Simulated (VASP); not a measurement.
**CoMoP2: efg calculation (part 1 of 3)**

CoMoP2 (P6₃/mmc, 8 atoms in the cell), computed with Kohn-Sham DFT of a periodic cell, PBE, DFT+U, VASP PAW PBE potentials, minimal, spin-polarised (VASP 6.6.1).

The structure derives from a Materials Project entry.

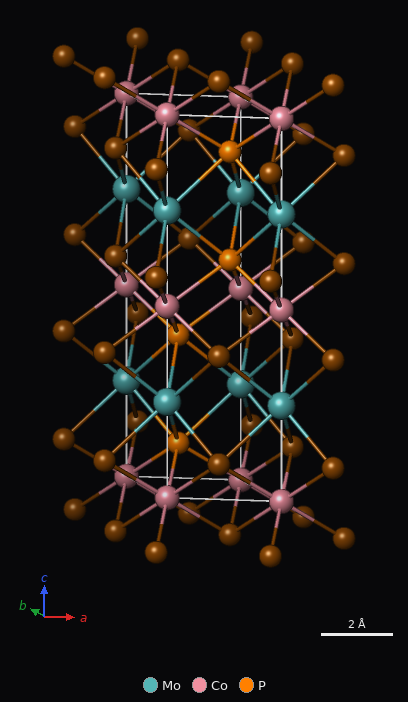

*The structure (ball-and-stick view of the cell of the calculation, seen slightly off an axis; neighbours outside the cell are drawn fainter).*

Near neighbours in the crystal (not all of them lie inside the picture): Mo has 6 P at 2.46 Å; Co has 6 P at 2.25 Å; P has 3 Co at 2.25 Å and 3 Mo at 2.46 Å.

INCAR
```
SYSTEM = CoMoP2
ALGO = Fast
EDIFF = 1E-8
ENCUT = 500
GGA = PE
ISIF = 2
ISMEAR = 0
ISPIN = 2
LASPH = .TRUE.
LCHARG = .FALSE.
LDAU = .TRUE.
LDAUJ = 1 1 0
LDAUL = 2 2 -1
LDAUPRINT = 1
LDAUTYPE = 1
LDAUU = 5.3 6 0
LEFG = .TRUE.
LMAXMIX = 4
LORBIT = 11
LREAL = .FALSE.
LWAVE = .FALSE.
MAGMOM = 1 -1 2 -2 0 0 0 0
NBANDS = 49
NELECT = 51.0
NELM = 150
PREC = Medium
SIGMA = 0.1
```

KPOINTS
```
k-points
0
G
  9 9 3
  0 0 0
```

POSCAR
```
CoMoP2
1.0
    3.2941430499      0.0000000000      0.0000000000
   -1.6470715250      2.8528115649      0.0000000000
    0.0000000000      0.0000000000     11.1063547100
Mo Co P
2 2 4
Direct
    0.0000000000      0.0000000000      0.7500000000
    0.0000000000      0.0000000000      0.2500000000
    0.0000000000      0.0000000000      0.5000000000
    0.0000000000      0.0000000000      0.0000000000
    0.3333333333      0.6666666667      0.3911928600
    0.6666666667      0.3333333333      0.6088071400
    0.6666666667      0.3333333333      0.8911928600
    0.3333333333      0.6666666667      0.1088071400
```

Run on 1 thread of Intel Xeon @ 2.90GHz (Ice Lake), 128 GiB of memory available, shared host.

Launch command:
```bash
cat potpaw_PBE.64/Mo/POTCAR potpaw_PBE.64/Co/POTCAR potpaw_PBE.64/P/POTCAR > POTCAR
mpirun -np 1 vasp_std > vasp.out
```

OSZICAR
```
N       E                     dE             d eps       ncg     rms          rms(c)
DAV:   1     0.375043310463E+03    0.37504E+03   -0.19611E+04  4704   0.101E+03
DAV:   2     0.481479806216E+01   -0.37023E+03   -0.33718E+03  4971   0.273E+02
DAV:   3    -0.344920887358E+02   -0.39307E+02   -0.36712E+02  5292   0.923E+01
DAV:   4    -0.358709486861E+02   -0.13789E+01   -0.13650E+01  5799   0.180E+01
DAV:   5    -0.359100225228E+02   -0.39074E-01   -0.39048E-01  6294   0.286E+00    0.364E+01
RMM:   6    -0.342133377422E+02    0.16967E+01   -0.10456E+01  5255   0.172E+01    0.140E+01
RMM:   7    -0.386088864889E+02   -0.43955E+01   -0.87391E+00  5055   0.173E+01    0.284E+01
RMM:   8    -0.339418372013E+02    0.46670E+01   -0.38368E+00  5313   0.134E+01    0.777E+00
RMM:   9    -0.339528337575E+02   -0.10997E-01   -0.51536E-01  5725   0.321E+00    0.196E+00
RMM:  10    -0.340232550217E+02   -0.70421E-01   -0.97656E-02  6098   0.161E+00    0.155E+00
RMM:  11    -0.340712984610E+02   -0.48043E-01   -0.42680E-02  5972   0.109E+00    0.114E+00
RMM:  12    -0.341057247069E+02   -0.34426E-01   -0.30064E-02  6000   0.103E+00    0.534E-01
RMM:  13    -0.341104905233E+02   -0.47658E-02   -0.10647E-02  6284   0.548E-01    0.218E-01
RMM:  14    -0.341120018012E+02   -0.15113E-02   -0.39448E-03  6564   0.270E-01    0.163E-01
RMM:  15    -0.341123738956E+02   -0.37209E-03   -0.93115E-04  6724   0.126E-01    0.119E-01
RMM:  16    -0.341128809281E+02   -0.50703E-03   -0.51270E-04  5772   0.129E-01    0.825E-02
RMM:  17    -0.341131304895E+02   -0.24956E-03   -0.46754E-04  6040   0.117E-01    0.516E-02
RMM:  18    -0.341132440641E+02   -0.11357E-03   -0.21148E-04  5989   0.699E-02    0.364E-02
RMM:  19    -0.341134041014E+02   -0.16004E-03   -0.29323E-04  6306   0.921E-02    0.296E-02
RMM:  20    -0.341135497476E+02   -0.14565E-03   -0.31398E-04  6585   0.104E-01    0.298E-02
RMM:  21    -0.341136815298E+02   -0.13178E-03   -0.39207E-04  6944   0.117E-01    0.237E-02
RMM:  22    -0.341137397381E+02   -0.58208E-04   -0.11546E-04  6126   0.631E-02    0.170E-02
RMM:  23    -0.341138121327E+02   -0.72395E-04   -0.24612E-04  6741   0.881E-02    0.137E-02
RMM:  24    -0.341138605849E+02   -0.48452E-04   -0.15037E-04  6499   0.717E-02    0.925E-03
RMM:  25    -0.341139156818E+02   -0.55097E-04   -0.30614E-04  7235   0.102E-01    0.759E-03
RMM:  26    -0.341139564575E+02   -0.40776E-04   -0.42510E-04  7611   0.124E-01    0.332E-03
RMM:  27    -0.341139647917E+02   -0.83343E-05   -0.61015E-05  6313   0.489E-02    0.753E-03
RMM:  28    -0.341139677936E+02   -0.30019E-05   -0.22942E-05  6138   0.245E-02    0.249E-03
RMM:  29    -0.341139694065E+02   -0.16129E-05   -0.10525E-05  6005   0.166E-02    0.179E-03
RMM:  30    -0.341139699413E+02   -0.53481E-06   -0.29597E-06  5957   0.693E-03    0.286E-03
RMM:  31    -0.341139704200E+02   -0.47870E-06   -0.19442E-06  6083   0.770E-03    0.125E-03
RMM:  32    -0.341139712146E+02   -0.79455E-06   -0.14629E-05  8035   0.225E-02    0.171E-03
RMM:  33    -0.341139712834E+02   -0.68881E-07   -0.22392E-07  6152   0.240E-03    0.942E-04
RMM:  34    -0.341139713288E+02   -0.45393E-07   -0.14009E-06  7019   0.720E-03    0.610E-04
RMM:  35    -0.341139713167E+02    0.12172E-07   -0.62963E-07  5851   0.530E-03    0.621E-04
RMM:  36    -0.341139713456E+02   -0.28922E-07   -0.63245E-07  6257   0.533E-03    0.309E-04
RMM:  37    -0.341139713476E+02   -0.20123E-08   -0.21911E-07  5450   0.330E-03    0.493E-04
RMM:  38    -0.341139713566E+02   -0.89699E-08   -0.26224E-07  5991   0.353E-03    0.313E-04
RMM:  39    -0.341139713606E+02   -0.40072E-08   -0.14142E-08  4175   0.725E-04
   1 F= -.34113971E+02 E0= -.34109016E+02  d E =-.991166E-02  mag=    -0.0000
```

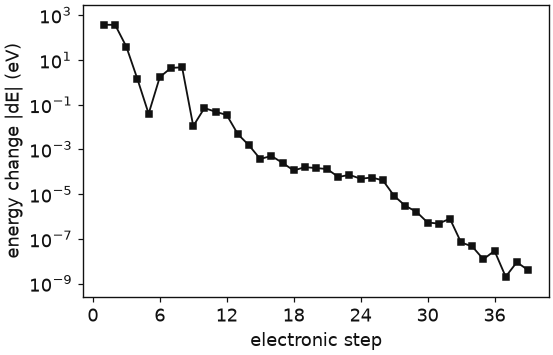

*Convergence of the self-consistent field: energy change |dE| against the electronic step.*

It takes 39 electronic steps. The density is held fixed in the first few steps, and dE rises again when its update begins.

Parts of OUTCAR
```
SYSTEM = CoMoP2
   EDIFF = 1E-8
   ENCUT = 500
   GGA = PE
   ISIF = 2
   ISMEAR = 0
   ISPIN = 2
   LASPH = .TRUE.
   LORBIT = 11
   LREAL = .FALSE.
   NELECT = 51.0
   NELM = 150
   PREC = Medium

 ion  position               nearest neighbor table
   1  0.000  0.000  0.750-   6 2.46   7 2.46   6 2.46   7 2.46   6 2.46   7 2.46   3 2.78   4 2.78

   2  0.000  0.000  0.250-   5 2.46   8 2.46   5 2.46   8 2.46   5 2.46   8 2.46   3 2.78   4 2.78

   3  0.000  0.000  0.500-   5 2.25   6 2.25   6 2.25   5 2.25   6 2.25   5 2.25   1 2.78   2 2.78

   4  0.000  0.000  0.000-   7 2.25   8 2.25   7 2.25   8 2.25   7 2.25   8 2.25   1 2.78   2 2.78

   5  0.333  0.667  0.391-   3 2.25   3 2.25   3 2.25   2 2.46   2 2.46   2 2.46
   6  0.667  0.333  0.609-   3 2.25   3 2.25   3 2.25   1 2.46   1 2.46   1 2.46
   7  0.667  0.333  0.891-   4 2.25   4 2.25   4 2.25   1 2.46   1 2.46   1 2.46
   8  0.333  0.667  0.109-   4 2.25   4 2.25   4 2.25   2 2.46   2 2.46   2 2.46

  LATTYP: Found a hexagonal cell.
 ALAT       =     3.2941430499
 C/A-ratio  =     3.3715459656

  Lattice vectors:

 A1 = (   3.2941430499,   0.0000000000,   0.0000000000)
 A2 = (  -1.6470715250,   2.8528115649,   0.0000000000)
 A3 = (   0.0000000000,   0.0000000000,  11.1063547100)

Analysis of symmetry for initial positions (statically):
=====================================================================
 Subroutine PRICEL returns:
 Original cell was already a primitive cell.

 Routine SETGRP: Setting up the symmetry group for a
 hexagonal supercell.

 Subroutine GETGRP returns: Found 24 space group operations
 (whereof 12 operations were pure point group operations)
 out of a pool of 24 trial point group operations.

The static configuration has the point symmetry D_3d.
 The point group associated with its full space group is D_6h.

Analysis of symmetry for dynamics (positions and initial velocities):
=====================================================================
 Subroutine PRICEL returns:
 Original cell was already a primitive cell.

 Routine SETGRP: Setting up the symmetry group for a
 hexagonal supercell.

 Subroutine GETGRP returns: Found 24 space group operations
 (whereof 12 operations were pure point group operations)
 out of a pool of 24 trial point group operations.

The dynamic configuration has the point symmetry D_3d.
 The point group associated with its full space group is D_6h.

Analysis of structural, dynamic, and magnetic symmetry:
=====================================================================
 Subroutine PRICEL returns:
 Original cell was already a primitive cell.

 Routine SETGRP: Setting up the symmetry group for a
 hexagonal supercell.

 Subroutine GETGRP returns: Found 12 space group operations
 (whereof  6 operations were pure point group operations)
 out of a pool of 24 trial point group operations.

The overall configuration has the point symmetry C_3v.
 The point group associated with its full space group is C_6v.

 Subroutine INISYM returns: Found 12 space group operations
 (whereof  6 operations are pure point group operations),
 and found     1 'primitive' translations

----------------------------------------------------------------------------------------

                                     Primitive cell

  volume of cell :     104.3727

  direct lattice vectors                    reciprocal lattice vectors
     3.294143050  0.000000000  0.000000000     0.303569088  0.175265694  0.000000000
    -1.647071525  2.852811565  0.000000000     0.000000000  0.350531389  0.000000000
     0.000000000  0.000000000 11.106354710     0.000000000  0.000000000  0.090038543

  length of vectors
     3.294143050  3.294143050 11.106354710     0.350531389  0.350531389  0.090038543

  position of ions in fractional coordinates (direct lattice)
     0.000000000  0.000000000  0.750000000
     0.000000000  0.000000000  0.250000000
     0.000000000  0.000000000  0.500000000
     0.000000000  0.000000000  0.000000000
     0.333333333  0.666666667  0.391192860
     0.666666667  0.333333333  0.608807140
     0.666666667  0.333333333  0.891192860
     0.333333333  0.666666667  0.108807140

  ion indices of the primitive-cell ions
   primitive index   ion index
                 1           1
                 2           2
                 3           3
                 4           4
                 5           5
                 6           6
                 7           7
                 8           8

----------------------------------------------------------------------------------------

 KPOINTS: k-points

Automatic generation of k-mesh.
 Grid dimensions read from file:
 generate k-points for:    9    9    3

 Generating k-lattice:

  Cartesian coordinates                     Fractional coordinates (reciprocal lattice)
     0.033729899  0.019473966  0.000000000     0.111111111  0.000000000  0.000000000
     0.000000000  0.038947932  0.000000000     0.000000000  0.111111111  0.000000000
     0.000000000  0.000000000  0.030012848     0.000000000  0.000000000  0.333333333

  Length of vectors
     0.038947932  0.038947932  0.030012848

  Shift w.r.t. Gamma in fractional coordinates (k-lattice)
     0.000000000  0.000000000  0.000000000

 Subroutine IBZKPT returns following result:
 ===========================================

 Found     24 irreducible k-points:

 Following reciprocal coordinates:
            Coordinates               Weight
  0.000000  0.000000  0.000000      1.000000
  0.111111 -0.000000  0.000000      6.000000
  0.222222 -0.000000  0.000000      6.000000
  0.333333 -0.000000  0.000000      6.000000
  0.444444 -0.000000  0.000000      6.000000
  0.111111  0.111111  0.000000      6.000000
  0.222222  0.111111  0.000000     12.000000
  0.333333  0.111111  0.000000     12.000000
  0.444444  0.111111  0.000000      6.000000
  0.222222  0.222222  0.000000      6.000000
  0.333333  0.222222  0.000000     12.000000
  0.333333  0.333333  0.000000      2.000000
  0.000000  0.000000  0.333333      2.000000
  0.111111 -0.000000  0.333333     12.000000
  0.222222 -0.000000  0.333333     12.000000
  0.333333 -0.000000  0.333333     12.000000
  0.444444 -0.000000  0.333333     12.000000
  0.111111  0.111111  0.333333     12.000000
  0.222222  0.111111  0.333333     24.000000
  0.333333  0.111111  0.333333     24.000000
  0.444444  0.111111  0.333333     12.000000
  0.222222  0.222222  0.333333     12.000000
  0.333333  0.222222  0.333333     24.000000
  0.333333  0.333333  0.333333      4.000000
   k-points           NKPTS =     24   k-points in BZ     NKDIM =     24   number of bands    NBANDS=     49
   number of dos      NEDOS =    301   number of ions     NIONS =      8
   total plane-waves  NPLWV =  20736
   dimension x,y,z NGX =    18 NGY =   18 NGZ =   64
   dimension x,y,z NGXF=    24 NGYF=   24 NGZF=   80
   ions per type =               2   2   4
   NGX,Y,Z   is equivalent  to a cutoff of   9.08,  9.08,  9.58 a.u.
   NGXF,Y,Z  is equivalent  to a cutoff of  12.11, 12.11, 11.97 a.u.
 SYSTEM =  CoMoP2
   PREC   = medium    normal or accurate (medium, high low for compatibility)
   ISTART =      0    job   : 0-new  1-cont  2-samecut
   ICHARG =      2    charge: 1-file 2-atom 10-const
   ISPIN  =      2    spin polarized calculation?
   LNONCOLLINEAR =      F non collinear calculations
   LSORBIT =      F    spin-orbit coupling
   LASPH  =      T    aspherical Exc in radial PAW
   ENCUT  =  500.0 eV  36.75 Ry    6.06 a.u.   6.01  6.01 20.25*2*pi/ulx,y,z
   NELM   =    150;   NELMIN=  2; NELMDL= -5     # of ELM steps
   EDIFF  = 0.1E-07   stopping-criterion for ELM
   LREAL  =      F    real-space projection
   EDIFFG = 0.1E-06   stopping-criterion for IOM
   NSW    =      0    number of steps for IOM
   IBRION =     -1    ionic relax: 0-MD 1-quasi-New 2-CG
   NFREE  =      0    steps in history (QN), initial steepest desc. (CG)
   ISIF   =      2    stress and relaxation
   ISYM   =      2    0-nonsym 1-usesym 2-fastsym
   POTIM  = 0.5000    time-step for ionic-motion
   TEBEG  =    0.0;   TEEND  =   0.0 temperature during run
   PSTRESS=    0.0 pullay stress
   NELECT =      51.0000    total number of electrons
   NUPDOWN=      -1.0000    fix difference up-down
   EMIN   =  10.00;   EMAX   =-10.00  energy-range for DOS
   EFERMI =   0.00;   METHOD = LEGACY
   ISMEAR =     0;   SIGMA  =   0.10  broadening in eV -4-tet -1-fermi 0-gaus
   EFERMI_NEDOS =   21; number of points for ismear=-14 and -15
   IALGO  =     68    algorithm
   IMIX   =      4    mixing-type and parameters
     AMIX     =   0.40;   BMIX     =  1.00
     AMIX_MAG =   1.60;   BMIX_MAG =  1.00
  volume/ion in A,a.u.               =      13.05        88.04
  Fermi-wavevector in a.u.,A,eV,Ry     =   1.289444  2.436696 22.621947  1.662666
  Thomas-Fermi vector in A             =   2.421337
   LORBIT       =     11    0 simple, 1 ext, 2 COOP (PROOUT), +10 PAW based schemes
 LDA+U is selected, type is set to LDAUTYPE =  1
   angular momentum for each species LDAUL =     2    2   -1
   U (eV)           for each species LDAUU =   5.3  6.0  0.0
   J (eV)           for each species LDAUJ =   1.0  1.0  0.0
   GGA     = PE    functional components
   LHFCALC =     F    Hartree Fock is set to
   AEXX    =    0.0000 exact exchange contribution
   IVDW    =     0    specifies the selected vdW correction
   LEPSILON=     F    determine dielectric tensor
   LRPA    =     F    only Hartree local field effects (RPA)
 spin polarized calculation
 RMM-DIIS sequential band-by-band and
 Gauss-broadening in eV      SIGMA  =   0.10
  energy-cutoff  :      500.00
  volume of cell :      104.37
 maximum number of plane-waves:      2688
   NGX = 13   NGY = 13   NGZ = 41

 number of electron      50.9999311 magnetization       0.0000000

atom =   1  type =  1  l = 2

 onsite density matrix

spin component  1

  0.4526 -0.0000  0.0000 -0.0000 -0.0000
 -0.0000  0.5404  0.0000 -0.0000 -0.0000
  0.0000  0.0000  0.3397 -0.0000 -0.0000
 -0.0000 -0.0000 -0.0000  0.5404  0.0000
 -0.0000 -0.0000 -0.0000  0.0000  0.4526

spin component  2

  0.4526  0.0000  0.0000  0.0000 -0.0000
  0.0000  0.5404 -0.0000 -0.0000  0.0000
  0.0000 -0.0000  0.3397  0.0000 -0.0000
  0.0000 -0.0000  0.0000  0.5404 -0.0000
 -0.0000  0.0000 -0.0000 -0.0000  0.4526

 occupancies and eigenvectors
```

Timing: the VASP run behind this (8 atoms in its input) took 5.5 min on one MPI rank of Intel Xeon Platinum 8375C (Ice Lake). The machine was shared with other jobs, which can slow a run.
